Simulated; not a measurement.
# Run report: PtSe2, single-point calculation

The run: single-point calculation of PtSe2 (P-3m1, 3 atoms in the cell). Method and program: DFT, PBE, dispersion d3bj, plane waves, PAW, no spin polarisation.

The structure was made by swapping elements on the sites of another compound; it need not be a known phase. Figures and captions count atoms from 1; the log counts them from 0 in places.

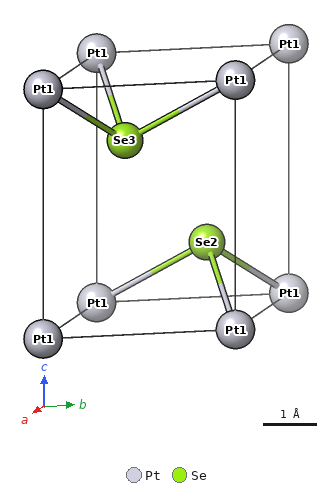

*The input geometry (ball-and-stick view of the cell of the calculation, seen slightly off an axis; atoms are numbered from 1 in the order of the input).*

Near neighbours in the crystal (not all of them lie inside the picture): Pt has 6 Se at 2.53 Å; Se has 3 Pt at 2.53 Å.

The input
```yaml
crystal:
  lattice:
    - [3.7698973433, 0.0, 0.0]
    - [-1.8849486717, 3.264826869, 0.0]
    - [0.0, 0.0, 4.8244874224]
  atoms:
    - { symbol: Pt, position: [0.0, 0.0, 0.0] }
    - { symbol: Se, position: [0.3333333333, 0.6666666667, 0.2655505501] }
    - { symbol: Se, position: [0.6666666667, 0.3333333333, 0.7344494499] }
basis:
  ecutwfc: 420
kpoints:
  mp_grid: { grid: [4, 4, 3] }
hamiltonian:
  xc: pbe
  dispersion: d3bj
scf:
  occupations: { method: gaussian, width: 0.1 }
output:
  forces: true
  eigenvalues: true
  stress: true
```

Machine: 1 thread of Intel Xeon (Granite Rapids), 128 GiB of memory available, shared host.

Command:
```bash
dft run input.yaml --threads 1 --pin off --max-ram 2560MiB --backend cpu --events-out ev --progress --plain --runs-dir out
```

What the program printed
```
Engine: dft, x86_64-unknown-linux-gnu
Pseudopotentials: kind: paw
Pseudopotential: Pt, paw, valence charge 18, recommended cutoff 420 eV (normal), Pt.paw
Pseudopotential: Se, paw, valence charge 16, recommended cutoff 420 eV (normal), Se.paw
Functional definition: PBE
  parameter kappa = 0.804
  parameter beta = 0.06672455060314922
  exchange = pbe_x(kappa = kappa, mu = beta*pi^2/3)
  correlation = pbe_c(beta = beta)
Crystal: 3 atoms, lattice volume = 59.380 Å³
Basis set: ecut = 420 eV, 1169 PW (Γ), exchange–correlation on 54×54×72 points (8 copies of the dense FFT grid, shifted against one another)
Bands: 30, of which v1, the nominal top of the filled ones, is band 25 counted from 1 (24 counted from 0)
Symmetry: 12 space group operations
Space group: P-3m1 (ITA 164), of the structure as read, at distance tolerance 3.9e-5 Å
k-points: 9 of 48
Non-local potential: Pt, projectors of the file, l = 0: 3, l = 1: 2, l = 2: 2, l = 3: 1
Non-local potential: Se, projectors of the file, l = 0: 2, l = 1: 2, l = 2: 3, l = 3: 1
PAW form: soft (Blöchl's): semilocal exchange-correlation on the pseudo side does not see the compensation charge
PAW one-centre angular grid: Pt, 590 points (default); XC on 64 Gauss nodes
PAW one-centre angular grid: Se, 590 points (default); XC on 64 Gauss nodes
Initial density: superposition of atomic densities (neutral atoms: chi_scale 0, normalization atom), corrected by the library's trained network
Initial wavefunctions: pseudopotential atomic-orbital guess
Functional: x = pbe(κ = 0.804, μ = 0.2195149727645171), c = pbe(β = 0.06672455060314922)
SCF iter   1: F=—  HF=-23463.789296 eV  |F-HF|=—  |Δ(HF+E_count)|=         —  Δρ=3.51e-3  dr2=7.16e-3  ethr=1.77e-3  ⟨swp⟩=5.6  Hψ=1039  notcnv=0
preconditioner: auto → LDOS  [insulator: Δε(μ)=0.701 eV  Ē_g=10.081 eV  σ=0.100 eV  W_gap=0.86  n_scr=22 (ndim 8)  ℏωp=22.6 eV  f_vac=0.022  D(μ)=1.02/eV (n_scr^D=2)  ε∞_Penn≈6.0  β→1.0]
SCF iter   2: F=—  HF=-23463.791677 eV  |F-HF|=—  |Δ(HF+E_count)|=   2.38e-3  Δρ=2.44e-3  dr2=7.93e-3  ethr=1.43e-5  ⟨swp⟩=2.0  Hψ=597  notcnv=0  defer=5
SCF iter   3: F=—  HF=-23463.789036 eV  |F-HF|=—  |Δ(HF+E_count)|=   2.64e-3  Δρ=2.89e-4  dr2=5.86e-5  ethr=1.43e-5  ⟨swp⟩=2.0  Hψ=367  notcnv=0  defer=5
SCF iter   4: F=—  HF=-23463.789012 eV  |F-HF|=—  |Δ(HF+E_count)|=   2.41e-5  Δρ=7.75e-5  dr2=2.98e-6  ethr=1.17e-7  ⟨swp⟩=2.0  Hψ=480  notcnv=0  defer=5
SCF iter   5: F=—  HF=-23463.789012 eV  |F-HF|=—  |Δ(HF+E_count)|=   1.72e-7  Δρ=1.35e-5  dr2=1.00e-7  ethr=5.97e-9  ⟨swp⟩=2.0  Hψ=477  notcnv=0  defer=5
SCF iter   6: F=-23463.789012 eV  HF=-23463.789012 eV  |F-HF|=4.29e-9  |Δ(HF+E_count)|=   7.62e-8  Δρ=2.88e-6  dr2=4.99e-9  ethr=2.00e-10  ⟨swp⟩=6.7  Hψ=1090  notcnv=0
SCF 1 converged in 6 iterations: F = -23463.789012 eV  dr2 = 4.99e-9
  greatest PAW one-centre occupation: 1.000 electrons in one spin orbital (limit 2), on the Pt atom at site 0 (counted from 0), in its partial waves of l = 0
```

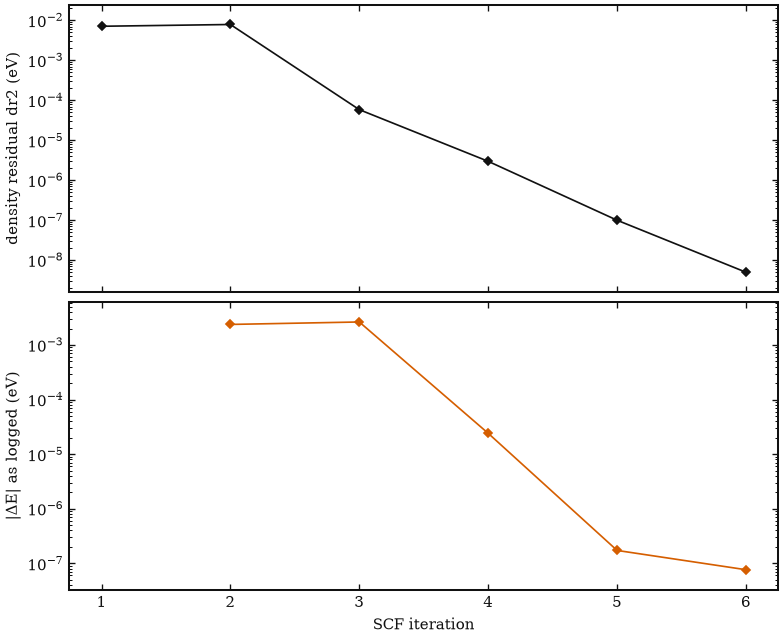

*Convergence of the self-consistent field: density residual dr2 and size of the energy change against the SCF iteration.*

The residual falls almost steadily, with no more than small rises.

```
SCF converged after 6 iterations
Free energy (F): -23463.789012 eV
Harris-Foulkes:  -23463.789012 eV  (|F-HF|=4.29e-9)
Internal energy: -23463.783895 eV  (E = F + TS)
E sigma→0 (E₀):  -23463.786454 eV
Entropy (-TS):   -0.005117 eV (-1.706 meV/atom)
Fermi energy:    13.815727 eV
--- Per-component energies (eV) ---
  E_band       = -936.198268
  E_kinetic    = 874.496086
  E_local      = -6472.128131  (includes V_loc(G=0)·N_el)
  E_nonlocal   = -989.770886
  E_hartree    = 3002.619611
  E_xc         = -470.701713
  E_vxc        = -499.981171  (∫ρ·V_xc dr)
  E_paw        = -13278.300076  (= ΣΔE_a)
  E_vpaw       = 145.947255  (= ΣTr[D̂ρ^β])
  E_aug_tail   = -0.001001  (compensation charges beyond the density's cutoff)
  E_ewald      = -6128.526663
  E_disp       = -1.471122  (pairwise vdW)
  E_smearing   = -0.005117  (= −TS)
  E_closure    = 0.000000  (closes the sum)
  Σ components = -23463.789012   (vs F -23463.789012, Δ=0.00e0)
--- Forces (eV/Å), atoms counted from 1 ---
  atom   1  Pt     0.00000000    -0.00000000     0.00000000
  atom   2  Se     0.00000000    -0.00000000    -0.23806818
  atom   3  Se    -0.00000000     0.00000000     0.23806818
  max |Σ_I F_I| component: 2.31e-18 eV/Å
--- Stress (GPa, compression-positive) ---
        0.250529       0.000000      -0.000000
        0.000000       0.250529       0.000000
       -0.000000       0.000000      -0.742660
  P = ⅓ Tr σ = -0.0805 GPa (-0.805 kbar)
--- Band table (eV; the first three rows and the last of 9) ---
  k-point 0: bands = ["-85.6334", "-39.8670", "-39.8670", "-39.8240", "-34.9131", "-34.9131", "-34.9108", "-34.9108", "-34.9010", "-34.9010", "-34.8952", "-34.8952", "-34.8927", "-34.8920", "-2.0152", "1.0785", "6.5384", "7.4651", "7.4651", "9.9016", "9.9016", "11.1840", "12.6460", "12.6460", "14.4276", "14.7318", "14.7318", "17.0249", "17.7873", "20.9579"]
  k-point 1: bands = ["-85.6334", "-39.8670", "-39.8670", "-39.8240", "-34.9126", "-34.9126", "-34.9111", "-34.9111", "-34.8996", "-34.8996", "-34.8967", "-34.8967", "-34.8930", "-34.8917", "-1.4917", "0.0152", "7.5421", "7.5421", "7.9848", "9.8587", "9.8587", "11.0421", "12.0824", "12.0824", "12.4518", "15.6725", "15.6725", "18.0778", "19.6538", "20.5102"]
  k-point 2: bands = ["-85.6333", "-39.8712", "-39.8682", "-39.8237", "-34.9125", "-34.9122", "-34.9117", "-34.9109", "-34.9005", "-34.9000", "-34.8968", "-34.8956", "-34.8925", "-34.8919", "-1.3834", "0.7337", "7.3031", "7.8416", "8.0017", "8.6551", "9.5986", "10.2822", "11.5384", "11.7346", "12.2861", "15.2379", "15.4685", "18.6222", "19.7771", "21.2900"]
  k-point 8: bands = ["-85.6332", "-39.8739", "-39.8709", "-39.8235", "-34.9126", "-34.9121", "-34.9114", "-34.9110", "-34.9002", "-34.8990", "-34.8975", "-34.8967", "-34.8921", "-34.8917", "-0.2547", "0.1643", "6.9448", "7.2546", "8.2014", "8.8865", "9.3394", "10.4145", "10.5787", "11.2441", "11.7627", "14.5482", "15.7641", "19.2934", "20.4092", "21.0980"]
```

Key numbers

```tsv
quantity	value
outcome	converged
space group (tolerance 0.01 Å)	P-3m1 (164)
electrons treated	50
free energy	−23463.7890 eV
Fermi energy	13.816 eV
gap on the k-point mesh	none (metallic)
pressure	−0.08 GPa
largest force (length of the vector)	0.238 eV/Å
wall time	0.66 s
peak memory	0.34 GiB
```

Settings chosen away from the usual ones: kpoints.mp_grid.grid set to [4, 4, 3] (from [12, 12, 8]). These settings are looser than, or depart from, a standard set-up, so the numbers are not reference values for this system. Spin–orbit coupling is left out, which matters for Pt.
